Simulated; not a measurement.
# Charge state 0 of Mg_Al in AlN (P6_3mc)

One charge state (0) of a substitutional impurity in AlN (P6_3mc), run in a cell of 72 host atoms with 1 Al taken out and 1 Mg put in.

Main program and level: unnamed code; plane-wave PAW DFT, r2SCAN and HSE06; relaxation and single points of a defect supercell.

## Step 1: The starting structure

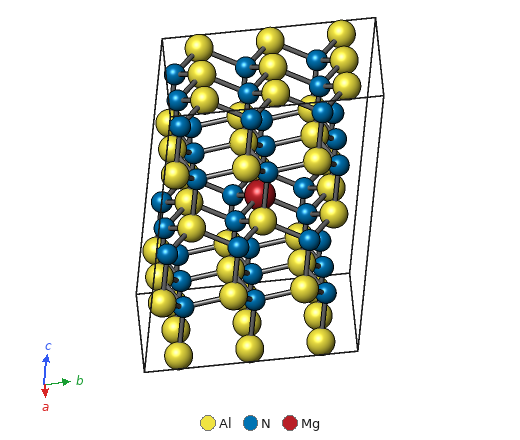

The starting structure, seen slightly off an axis (aluminium yellow, nitrogen blue, magnesium red). Some periodic images of atoms are drawn too.

The cell holds 72 atoms: 35 Al, 36 N and 1 Mg. Its edges and angles: a = 9.320 Å, b = 9.320 Å, c = 9.956 Å, α = 90.0°, β = 90.0°, γ = 120.0°. It derives from AlN (space group P6_3mc). Nearest the centre at fractional (0.444, 0.556, 0.500): Mg34 at 0.00 Å, N11 at 1.89 Å, N43 at 1.89 Å, N35 at 1.89 Å, N40 at 1.90 Å, Al9 at 3.07 Å, Al13 at 3.07 Å, Al41 at 3.07 Å.

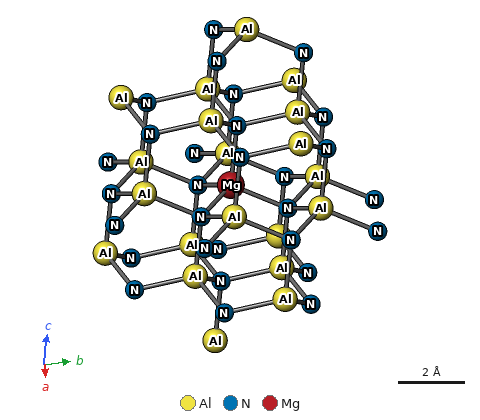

The atoms within 5 Å of the centre.

Structure file:

```xyz
72
Lattice="9.3196 0.0000 0.0000 -4.6598 8.0710 0.0000 0.0000 0.0000 9.9565" Properties=species:S:1:pos:R:3 pbc="T T T"
Al    1.5533    0.8968    2.4852
Al    0.0000    1.7936    4.9743
N     1.5533    0.8968    4.3848
N     0.0000    1.7936    1.8957
Al    1.5533    0.8968    7.4634
Al    0.0000    1.7936    9.9525
N     1.5533    0.8968    9.3631
N     0.0000    1.7936    6.8739
Al    0.0000    3.5871    2.4852
Al   -1.5533    4.4839    4.9743
N     0.0000    3.5871    4.3848
N    -1.5533    4.4839    1.8957
Al    0.0000    3.5871    7.4634
Al   -1.5533    4.4839    9.9525
N     0.0000    3.5871    9.3631
N    -1.5533    4.4839    6.8739
Al   -1.5533    6.2774    2.4852
Al   -3.1065    7.1742    4.9743
N    -1.5533    6.2774    4.3848
N    -3.1065    7.1742    1.8957
Al   -1.5533    6.2774    7.4634
Al   -3.1065    7.1742    9.9525
N    -1.5533    6.2774    9.3631
N    -3.1065    7.1742    6.8739
Al    4.6598    0.8968    2.4852
Al    3.1065    1.7936    4.9743
N     4.6598    0.8968    4.3848
N     3.1065    1.7936    1.8957
Al    4.6598    0.8968    7.4634
Al    3.1065    1.7936    9.9525
N     4.6598    0.8968    9.3631
N     3.1065    1.7936    6.8739
Al    3.1065    3.5871    2.4852
Mg    1.5533    4.4839    4.9743
N     3.1065    3.5871    4.3848
N     1.5533    4.4839    1.8957
Al    3.1065    3.5871    7.4634
Al    1.5533    4.4839    9.9525
N     3.1065    3.5871    9.3631
N     1.5533    4.4839    6.8739
Al    1.5533    6.2774    2.4852
Al    0.0000    7.1742    4.9743
N     1.5533    6.2774    4.3848
N     0.0000    7.1742    1.8957
Al    1.5533    6.2774    7.4634
Al    0.0000    7.1742    9.9525
N     1.5533    6.2774    9.3631
N     0.0000    7.1742    6.8739
Al    7.7663    0.8968    2.4852
Al    6.2130    1.7936    4.9743
N     7.7663    0.8968    4.3848
N     6.2130    1.7936    1.8957
Al    7.7663    0.8968    7.4634
Al    6.2130    1.7936    9.9525
N     7.7663    0.8968    9.3631
N     6.2130    1.7936    6.8739
Al    6.2130    3.5871    2.4852
Al    4.6598    4.4839    4.9743
N     6.2130    3.5871    4.3848
N     4.6598    4.4839    1.8957
Al    6.2130    3.5871    7.4634
Al    4.6598    4.4839    9.9525
N     6.2130    3.5871    9.3631
N     4.6598    4.4839    6.8739
Al    4.6598    6.2774    2.4852
Al    3.1065    7.1742    4.9743
N     4.6598    6.2774    4.3848
N     3.1065    7.1742    1.8957
Al    4.6598    6.2774    7.4634
Al    3.1065    7.1742    9.9525
N     4.6598    6.2774    9.3631
N     3.1065    7.1742    6.8739
```

Known beforehand: the electronic dielectric constant, (4.49, 4.49, 4.72), and the static one, (8.15, 8.15, 9.65), computed on the host (DFPT, PBEsol, on the r2SCAN cell), and a cell off the functional's own equilibrium shifts the ionic part.

The cell's shortest repeat is 9.3 Å.

The total moment is held at 1 μB.

## Step 2: Relaxation, r2SCAN

Each atom starts 0.05 Å or so off its site in a random direction: a symmetric start keeps its symmetry, and would miss off-centre moves and Jahn–Teller distortions. Forces are taken at one point at (¼, ¼, ¼). The electron count is odd, so at least one spin is unpaired; this run locks the moment at 1 μB.

Contents of q0_M1.relax/input.yaml:

```yaml
crystal:
  lattice:
    - [3.10652185, 3.0e-08, 0.0]
    - [-1.55326095, 2.69032682, 0.0]
    - [0.0, 0.0, 4.97823886]
  atoms:
    - { symbol: Al, position: [0.666667, 0.333333, 0.499203] }
    - { symbol: Al, position: [0.333333, 0.666667, 0.999203] }
    - { symbol: "N", position: [0.666667, 0.333333, 0.880797] }
    - { symbol: "N", position: [0.333333, 0.666667, 0.380797] }
  supercell: [3, 3, 2]
  defects: [{ substitution: { at: 33, symbol: Mg } }]
basis:
  ecutwfc: 500
  xc_grid: 2
hamiltonian:
  xc: r2scan
  pseudopotentials: { kind: paw, paw: { folder: soft_1 } }
kpoints:
  mp_grid: { grid: [1, 1, 1], shift: [0.25, 0.25, 0.25] }
magnetization:
  spin_polarized: true
  initial_magnetization: 1
  spin_locking: { lock_magnetization: hard }
scf:
  occupations: { method: fixed }
  max_iter: 80
output:
  forces: true
  charged_corrections:
    epsilon: [4.49, 4.49, 4.72]
    static_epsilon: [8.15, 8.15, 9.65]
    defect_position: [0.444444, 0.555556, 0.499602]
relax:
  f_tol: 0.02
  max_steps: 60
  random_displacement: { amplitude: 0.05, seed: 2202 }
checkpoint:
  write: "../q0_M1.relax.run"
  compress: false
  write_wavefunctions: true
  write_every: 100000
```

Run with:

```sh
$ dft run input.yaml --threads 8 --pin off --max-ram 18841MiB --backend cpu --events-out ev --progress --plain --runs-dir out
```

Numbers of over 12 decimals in the logs are rounded to 6 here.

Log:

```text
[... repeated set-up lines and file paths are left out, and long positions are rounded to six places ...]
Warning: This run holds its total moment fixed (magnetization.spin_locking.lock_magnetization: hard) and mixes its density by anderson or broyden (scf.mixing.algorithm, typed or taken by auto). [...]
Engine: dft, aarch64-unknown-linux-gnu
Pseudopotentials: kind: paw
Pseudopotential: Al, paw, valence charge 3, recommended cutoff 500 eV (meta_gga), soft_1/Al.paw
Pseudopotential: N, paw, valence charge 5, recommended cutoff 500 eV (meta_gga), soft_1/N.paw
Pseudopotential: Mg, paw, valence charge 10, recommended cutoff 500 eV (meta_gga), soft_1/Mg.paw
Functional definition: r2SCAN
  parameter k0 = 0.174
  parameter k1 = 0.065
  parameter a1 = 4.9479
  exchange = r2scan_x(k0 = k0, k1 = k1, a1 = a1)
  correlation = r2scan_c
Crystal: 72 atoms, lattice volume = 748.907 Å³
Basis set: ecut = 500 eV, 18913 PW (Γ), exchange–correlation on 144×144×150 points (8 copies of the dense FFT grid, shifted against one another)
Bands: 220, of which v1, the nominal top of the filled ones, is band 148 counted from 1 (147 counted from 0)
Symmetry: 1 space group operations
k-points: 1
Non-local potential: Al, projectors of the file, l = 0: 2, l = 1: 2, l = 2: 1
Non-local potential: N, projectors of the file, l = 0: 2, l = 1: 2, l = 2: 1
Non-local potential: Mg, projectors of the file, l = 0: 3, l = 1: 2, l = 2: 1
PAW form: soft (Blöchl's): semilocal exchange-correlation on the pseudo side does not see the compensation charge
PAW frozen core: Al, regenerated for the run's functional (the file was generated under x = pbe(κ = 0.804, μ = 0.219515), c = pbe(β = 0.066725))
PAW frozen core: N, regenerated for the run's functional (the file was generated under x = pbe(κ = 0.804, μ = 0.219515), c = pbe(β = 0.066725))
PAW frozen core: Mg, regenerated for the run's functional (the file was generated under x = pbe(κ = 0.804, μ = 0.219515), c = pbe(β = 0.066725))
PAW one-centre angular grid: Al, 302 points (default); XC on 160 Gauss nodes
PAW one-centre angular grid: N, 302 points (default); XC on 160 Gauss nodes
PAW one-centre angular grid: Mg, 302 points (default); XC on 224 Gauss nodes
Initial density: superposition of atomic densities (chi_scale 0.1, normalization cell, long waves kept (reshape's long-wave potential 0.25 eV rms))
Starting moments: Σ|m| = 1 μB on 72 of 72 sites
Initial wavefunctions: pseudopotential atomic-orbital guess
Functional: x = r2scan, c = r2scan; τ floored in thin density (d = 2e-4 eV/Å³)
SCF iter   1: F=—  HF=-34843.432156 eV  |F-HF|=—  |Δ(HF+E_count)|=         —  Δρ=6.74e-2 (↑6.74e-2 ↓6.62e-2)  dr2=1.69e2  dr2_τ=4.78e0  dr2_m=3.23e-2  M=1.000 μB ∫|m|=1.003 μB  β_m=1.20  ethr=3.10e-3  ⟨swp⟩=5.0  Hψ=1374  notcnv=0  defer=136
preconditioner: auto → Resta (q_TF=auto, 2.336 Å⁻¹)  ε∞=3.3  [insulator: Δε(μ)=0.057 eV  Ē_g=15.194 eV  n_scr=162 (ndim 8)  ℏωp=23.0 eV  f_vac=0.000  ε∞_Penn≈3.3]
spin=Collinear: Resta preconditioning applied to the charge; magnetization (m = ρ↑ − ρ↓) channel mixes plain (no charge-response kernel on spin).
SCF iter   2: F=—  HF=-34809.988898 eV  |F-HF|=—  |Δ(HF+E_count)|=    3.34e1  Δρ=3.49e-2 (↑3.49e-2 ↓3.47e-2)  dr2=4.66e1  dr2_τ=3.71e-1  dr2_m=7.89e-3  M=1.000 μB ∫|m|=1.148 μB  β_m=1.20  ethr=3.10e-3  ⟨swp⟩=3.0  Hψ=764  notcnv=0  defer=137  κ⁻¹=1.0e0(r=1)
SCF iter   3: F=—  HF=-34805.410896 eV  |F-HF|=—  |Δ(HF+E_count)|=    4.58e0  Δρ=1.96e-2 (↑1.76e-2 ↓1.96e-2)  dr2=6.59e0  dr2_τ=7.26e-2  dr2_m=1.27e-1  M=1.000 μB ∫|m|=1.297 μB  β_m=1.20  ethr=3.10e-3  ⟨swp⟩=3.0  Hψ=851  notcnv=0  defer=136  κ⁻¹=7.2e-2(r=2)
SCF iter   4: F=—  HF=-34805.939524 eV  |F-HF|=—  |Δ(HF+E_count)|=   5.29e-1  Δρ=1.29e-2 (↑1.29e-2 ↓1.28e-2)  dr2=2.81e0  dr2_τ=3.59e-2  dr2_m=2.97e-3  M=1.000 μB ∫|m|=1.208 μB  β_m=1.20  ethr=2.23e-3  ⟨swp⟩=2.5  Hψ=638  notcnv=0  defer=140  κ⁻¹=1.1e-2(r=3)
SCF iter   5: F=—  HF=-34806.163478 eV  |F-HF|=—  |Δ(HF+E_count)|=   2.24e-1  Δρ=7.20e-3 (↑4.28e-3 ↓7.20e-3)  dr2=7.09e-1  dr2_τ=1.56e-2  dr2_m=6.69e-2  M=1.000 μB ∫|m|=1.196 μB  β_m=1.20  ethr=9.52e-4  ⟨swp⟩=3.0  Hψ=503  notcnv=0  defer=140  κ⁻¹=2.7e-3(r=4)
SCF iter   6: F=—  HF=-34806.230527 eV  |F-HF|=—  |Δ(HF+E_count)|=   6.70e-2  Δρ=8.75e-3 (↑3.19e-3 ↓8.75e-3)  dr2=1.15e0  dr2_τ=1.26e-2  dr2_m=1.00e-1  M=1.000 μB ∫|m|=1.198 μB  β_m=1.20  ethr=2.40e-4  ⟨swp⟩=2.0  Hψ=650  notcnv=0  defer=140  κ⁻¹=1.1e-3(r=5)
SCF iter   7: F=—  HF=-34806.236278 eV  |F-HF|=—  |Δ(HF+E_count)|=   5.75e-3  Δρ=9.47e-3 (↑3.17e-3 ↓9.47e-3)  dr2=1.30e0  dr2_τ=1.53e-2  dr2_m=1.25e-1  M=1.000 μB ∫|m|=1.209 μB  β_m=1.20  ethr=2.40e-4  ⟨swp⟩=1.0  Hψ=306  notcnv=0  defer=134  κ⁻¹=3.4e-5(r=6)
SCF iter   8: F=—  HF=-34806.262180 eV  |F-HF|=—  |Δ(HF+E_count)|=   2.59e-2  Δρ=8.73e-3 (↑1.75e-3 ↓8.73e-3)  dr2=9.29e-1  dr2_τ=1.61e-2  dr2_m=1.32e-1  M=1.000 μB ∫|m|=1.196 μB  β_m=1.20  ethr=2.40e-4  ⟨swp⟩=4.0  Hψ=569  notcnv=0  defer=141  κ⁻¹=7.1e-6(r=7)
SCF iter   9: F=—  HF=-34806.218922 eV  |F-HF|=—  |Δ(HF+E_count)|=   4.33e-2  Δρ=3.26e-3 (↑7.60e-4 ↓3.26e-3)  dr2=1.32e-1  dr2_τ=2.03e-3  dr2_m=1.84e-2  M=1.000 μB ∫|m|=1.157 μB  β_m=1.20  ethr=2.40e-4  ⟨swp⟩=2.5  Hψ=627  notcnv=0  defer=140  κ⁻¹=5.9e-6(r=8)
SCF iter  10: F=—  HF=-34806.215971 eV  |F-HF|=—  |Δ(HF+E_count)|=   2.95e-3  Δρ=1.16e-3 (↑5.32e-4 ↓1.16e-3)  dr2=1.80e-2  dr2_τ=2.62e-4  dr2_m=1.74e-3  M=1.000 μB ∫|m|=1.155 μB  β_m=1.20  ethr=4.49e-5  ⟨swp⟩=2.5  Hψ=384  notcnv=0  defer=141  κ⁻¹=1.3e-5(r=8)
SCF iter  11: F=—  HF=-34806.216575 eV  |F-HF|=—  |Δ(HF+E_count)|=   6.04e-4  Δρ=8.62e-4 (↑4.22e-4 ↓8.62e-4)  dr2=9.82e-3  dr2_τ=1.57e-4  dr2_m=1.00e-3  M=1.000 μB ∫|m|=1.155 μB  β_m=1.20  ethr=6.09e-6  ⟨swp⟩=2.0  Hψ=526  notcnv=0  defer=141  κ⁻¹=6.3e-5(r=8)
SCF iter  12: F=—  HF=-34806.216545 eV  |F-HF|=—  |Δ(HF+E_count)|=   3.02e-5  Δρ=5.41e-4 (↑2.61e-4 ↓5.41e-4)  dr2=3.99e-3  dr2_τ=5.84e-5  dr2_m=4.22e-4  M=1.000 μB ∫|m|=1.155 μB  β_m=1.20  ethr=3.33e-6  ⟨swp⟩=2.0  Hψ=379  notcnv=0  defer=141  κ⁻¹=4.9e-5(r=8)
SCF iter  13: F=—  HF=-34806.216536 eV  |F-HF|=—  |Δ(HF+E_count)|=   9.53e-6  Δρ=3.51e-4 (↑2.15e-4 ↓3.51e-4)  dr2=1.73e-3  dr2_τ=2.59e-5  dr2_m=1.37e-4  M=1.000 μB ∫|m|=1.154 μB  β_m=1.20  ethr=1.35e-6  ⟨swp⟩=1.5  Hψ=416  notcnv=0  defer=141  κ⁻¹=2.9e-5(r=8)
SCF iter  14: F=—  HF=-34806.216663 eV  |F-HF|=—  |Δ(HF+E_count)|=   1.28e-4  Δρ=3.02e-4 (↑9.58e-5 ↓3.02e-4)  dr2=1.03e-3  dr2_τ=2.03e-5  dr2_m=1.65e-4  M=1.000 μB ∫|m|=1.155 μB  β_m=1.20  ethr=5.86e-7  ⟨swp⟩=2.0  Hψ=556  notcnv=0  defer=141  κ⁻¹=1.1e-5(r=8)
[...]
relax step   6: F+E_penalty+E_count = -34808.72349882 eV  Δ(F+E_penalty+E_count) = -3.148e-3 eV  max|allowed force component| = 6.017e-2 eV/Å  Δτ_max = 0.0077 Å  (14 SCF iters, accepted)
relax step   7: F+E_penalty+E_count = -34808.72922290 eV  Δ(F+E_penalty+E_count) = -5.724e-3 eV  max|allowed force component| = 1.288e-1 eV/Å  Δτ_max = 0.0195 Å  (14 SCF iters, accepted)
relax step   8: F+E_penalty+E_count = -34808.73164313 eV  Δ(F+E_penalty+E_count) = -2.420e-3 eV  max|allowed force component| = 1.395e-1 eV/Å  Δτ_max = 0.0218 Å  (10 SCF iters, dr2 threshold 1.08e-5 eV, accepted)
relax step   9: F+E_penalty+E_count = -34808.73163510 eV  Δ(F+E_penalty+E_count) = +8.037e-6 eV  max|allowed force component| = 1.402e-1 eV/Å  Δτ_max = 0.0267 Å  (10 SCF iters, dr2 threshold 1.95e-5 eV, rejected (line search))
relax step  10: F+E_penalty+E_count = -34808.73164317 eV  Δ(F+E_penalty+E_count) = -3.223e-8 eV  max|allowed force component| = 1.395e-1 eV/Å  Δτ_max = 0.0000 Å  (12 SCF iters, accepted)
relax step  11: F+E_penalty+E_count = -34808.73163345 eV  Δ(F+E_penalty+E_count) = +9.713e-6 eV  max|allowed force component| = 1.401e-1 eV/Å  Δτ_max = 0.0267 Å  (10 SCF iters, dr2 threshold 1.95e-5 eV, rejected (line search))
relax step  12: F+E_penalty+E_count = -34808.73648661 eV  Δ(F+E_penalty+E_count) = -4.843e-3 eV  max|allowed force component| = 1.183e-1 eV/Å  Δτ_max = 0.0134 Å  (12 SCF iters, accepted)
relax step  13: F+E_penalty+E_count = -34808.73855411 eV  Δ(F+E_penalty+E_count) = -2.068e-3 eV  max|allowed force component| = 5.747e-2 eV/Å  Δτ_max = 0.0118 Å  (7 SCF iters, dr2 threshold 1.01e-5 eV, accepted)
relax step  14: F+E_penalty+E_count = -34808.73911580 eV  Δ(F+E_penalty+E_count) = -5.617e-4 eV  max|allowed force component| = 8.238e-3 eV/Å  Δτ_max = 0.0032 Å  (8 SCF iters, dr2 threshold 7.79e-7 eV, accepted)
iter 1 solved again at ethr=1.56e-11 eV; its pass at ethr=3.10e-3 eV (dr2=4.60e-8 eV) is discarded
SCF iter   1: F=—  HF=-34808.739116 eV  |F-HF|=—  |Δ(HF+E_count)|=         —  Δρ=1.62e-6 (↑1.42e-6 ↓1.62e-6)  dr2=4.60e-8  dr2_τ=4.99e-10  dr2_m=8.07e-10  M=1.000 μB ∫|m|=1.174 μB  β_m=1.20  ethr=1.56e-11  ⟨swp⟩=1.0  Hψ=1014  notcnv=0  defer=128
SCF iter   2: F=-34808.739116 eV  HF=-34808.739116 eV  |F-HF|=4.68e-9  |Δ(HF+E_count)|=   4.47e-9  Δρ=1.11e-6 (↑1.06e-6 ↓1.11e-6)  dr2=2.38e-8  dr2_τ=1.94e-10  dr2_m=9.90e-11  M=1.000 μB ∫|m|=1.174 μB  ethr=1.56e-11  ⟨swp⟩=1.0  Hψ=870  notcnv=0
SCF 15 converged in 2 iterations: F = -34808.739116 eV  dr2 = 2.38e-8
relax step  15: F+E_penalty+E_count = -34808.73911581 eV  Δ(F+E_penalty+E_count) = -5.879e-9 eV  max|allowed force component| = 8.241e-3 eV/Å  Δτ_max = 0.0000 Å  (2 SCF iters, accepted)
NSCF: frozen V_eff on 1 k-points
the band table was solved once a step of the walk had ended and its energy, with any forces and stress, was formed, with the checks that follow a solve (2376 applications of the Hamiltonian). They found nothing against the state; [...]
iter 1 solved again at ethr=8.07e-12 eV; its pass at ethr=3.10e-3 eV (dr2=2.38e-8 eV) is discarded
SCF iter   1: F=—  HF=-34808.739116 eV  |F-HF|=—  |Δ(HF+E_count)|=         —  Δρ=1.11e-6 (↑1.06e-6 ↓1.11e-6)  dr2=2.38e-8  dr2_τ=1.94e-10  dr2_m=9.83e-11  M=1.000 μB ∫|m|=1.174 μB  β_m=1.20  ethr=8.07e-12  ⟨swp⟩=1.0  Hψ=1220  notcnv=0
SCF iter   2: F=-34808.739116 eV  HF=-34808.739116 eV  |F-HF|=3.75e-9  |Δ(HF+E_count)|=   3.06e-9  Δρ=8.05e-7 (↑7.96e-7 ↓8.05e-7)  dr2=1.31e-8  dr2_τ=1.02e-10  dr2_m=1.15e-11  M=1.000 μB ∫|m|=1.174 μB  ethr=8.06e-12  ⟨swp⟩=2.0  Hψ=743  notcnv=0
SCF 16 converged in 2 iterations: F = -34808.739116 eV  dr2 = 1.31e-8
NSCF: frozen V_eff on 1 k-points
the band table was solved once a step of the walk had ended and its energy, with any forces and stress, was formed, with the checks that follow a solve (1596 applications of the Hamiltonian). They found nothing against the state; [...]
SCF converged after 2 iterations
Stability not checked: this state was not tested for a lower state beside it, because the mixer in use, unlike msr1, does not test its closes by its own steps (another_mixer; see scf.mixing.algorithm and scf.lower_state_search)
Magnetization: 1.0000 μB (148.0000 up, 147.0000 down)
Absolute magnetization: 1.1751 μB (∫|ρ↑−ρ↓|, with the PAW one-centre terms)
Spin contamination: 0.0046 ħ² per cell (⟨S²⟩ above its minimum at these occupations)
Per-site moments (μB) at R_I (Å): [(8.156029948448479e-5, 0.777955), (-0.000159591, 0.760078), (0.00353567, 0.778363), [... 69 left out ...]
Free energy (F): -34808.739116 eV
Harris-Foulkes:  -34808.739116 eV  (|F-HF|=3.75e-9)
Internal energy: -34808.739116 eV  (E = F + TS)
E sigma→0 (E₀):  -34808.739116 eV
Fermi energy:    6.885518 (↑ 6.773430, ↓ 6.885518) eV
--- Per-component energies (eV) ---
  E_band       = 74.211578
  E_kinetic    = 5727.351439
  E_local      = -9495.116228  (includes V_loc(G=0)·N_el)
  E_nonlocal   = 1758.662673
  E_hartree    = 3522.271499
  E_xc         = -3457.502675
  E_vxc        = -4249.970058  (∫ρ·V_xc dr)
  E_paw        = -21608.097286  (= ΣΔE_a)
  E_vpaw       = -938.825914  (= ΣTr[D̂ρ^β])
  E_aug_tail   = 0.000381  (compensation charges beyond the density's cutoff)
  E_vtau       = 227.565522  (kinetic-family band-sum trace: ∫τ·v_τ [+ j·A + Jᵃ·Aᵃ] dr)
  E_ewald      = -11253.114595
  E_core_change = -3.194324  (= ΣΔE_core)
  E_smearing   = -0.000000  (= −TS)
  E_closure    = -0.000000  (closes the sum)
  Σ components = -34808.739116   (vs F -34808.739116, Δ=0.00e0)
--- Forces (eV/Å), atoms counted from 1 ---
  atom   1  Al     0.00005518    -0.00100949     0.00039654
  atom   2  Al     0.00216266    -0.00091712    -0.00045780
  [... 6 atoms left out ...]
  atom   9  Al     0.00136593    -0.00086835     0.00283771
  [... 1 atom left out ...]
  atom  11  N      0.00499036    -0.00222980    -0.00543253
  [... 1 atom left out ...]
  atom  13  Al    -0.00167140    -0.00198701    -0.00418597
  [... 20 atoms left out ...]
  atom  34  Mg     0.00506292    -0.00223933     0.00205623
  atom  35  N     -0.00824953     0.00290936    -0.00065244
  [... 1 atom left out ...]
  atom  37  Al    -0.00056594    -0.00121942    -0.00447993
  [... 2 atoms left out ...]
  atom  40  N      0.00283006    -0.00193052     0.00319237
  atom  41  Al    -0.00022579     0.00004399     0.00369619
  [... 1 atom left out ...]
  atom  43  N      0.00390897    -0.00025722    -0.00594132
  [... 1 atom left out ...]
  atom  45  Al     0.00061463     0.00335076    -0.00333197
  [... 27 atoms left out ...]
  max |Σ_I F_I| component: 1.87e-2 eV/Å
--- Band table (eV) ---
  k-point 0 ↑: bands = ["-68.1928", "-33.3725", "-33.2865", "-33.2818", [... 212 left out ...] "17.8406", "17.8691", "17.9074", "18.0280"]
  k-point 0 ↓: bands = ["-68.1890", "-33.3573", "-33.2838", "-33.2794", [... 212 left out ...] "17.8609", "17.8938", "17.9408", "18.0434"]
--- Relaxed structure (15 steps of the walk, 13 accepted, 0 SCFs on fresh bases) ---
  F+E_penalty+E_count = -34808.73911581 eV   max|allowed force component| = 8.241e-3 eV/Å
  atoms:
    - { symbol: Al, position: [0.222175, 0.111025, 0.250231] }
    - { symbol: Al, position: [0.109647, 0.221536, 0.499387] }
    [... 6 atoms left out ...]
    - { symbol: Al, position: [0.219901, 0.443174, 0.250856] }
    [... 1 atom left out ...]
    - { symbol: N, position: [0.206575, 0.436663, 0.438235] }
    [... 1 atom left out ...]
    - { symbol: Al, position: [0.216853, 0.441741, 0.750552] }
    [... 20 atoms left out ...]
    - { symbol: Mg, position: [0.443965, 0.555261, 0.493050] }
    - { symbol: N, position: [0.562896, 0.437024, 0.438355] }
    [... 1 atom left out ...]
    - { symbol: Al, position: [0.558114, 0.441754, 0.750834] }
    [... 2 atoms left out ...]
    - { symbol: N, position: [0.444715, 0.555593, 0.708266] }
    - { symbol: Al, position: [0.556390, 0.779394, 0.250660] }
    [... 1 atom left out ...]
    - { symbol: N, position: [0.563272, 0.793415, 0.438479] }
    [... 1 atom left out ...]
    - { symbol: Al, position: [0.558207, 0.782989, 0.750986] }
    [... 27 atoms left out ...]
```

Elapsed: 5.2 min, on 8 threads of Arm Neoverse V1, shared host; peak memory 2.8 GiB.

[end of part 1 of 3]

[Logs are printed without paths, hosts, clocks, repeated set-up lines and the standing remarks that a program may print on its own settings, such as how far it seeks lower states.]

[Hosts, paths, dates, database ids (printed as entryN), source tags and the programs' standing remarks are cut or masked in the printed files.]

[A defect's name tells the site on which it was built; relaxed atoms can leave that site.]

[For some hosts the program warned that the k-mesh of the response run may be too coarse for force constants and the static dielectric constant; such warnings are not shown here.]
